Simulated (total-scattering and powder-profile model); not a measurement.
# How small crystallites broaden the lines of K

K (space group Im3̄m, No. 229); a = 5.225 Å. The lines were simulated for Cu Kα₁ and Kα₂ radiation with everything equal but the crystallites: large ones, ones of 20 nm and 5 nm, and ones with a microstrain of 0.4 %. The left panel shows the shape that the simulation gives one line, without its neighbours; the right one shows the widths of all lines. All widths are those of the Kα₁ line alone; the Kα₂ line beside it widens the peak that is measured.

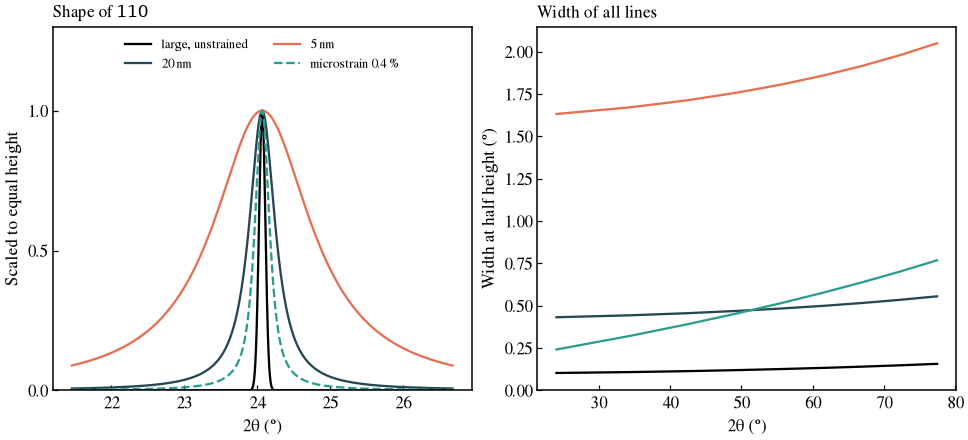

(110) at 24.1° is 0.103° wide for large, unstrained crystallites, which is the instrument's share, and 1.632° for crystallites of 5 nm. Scherrer's formula D = 0.9λ/(β cos θ), with the difference of 1.530° as β, gives 5.3 nm, close to the 5 nm put in. Microstrain, a spread of the lattice constants, broadens lines by 4ε tan θ and so acts most at high angles (0.241° to 0.768° wide over this range at 0.4 %), while the size broadens them by 1/cos θ, nearly evenly at low angles. That difference tells the two apart.
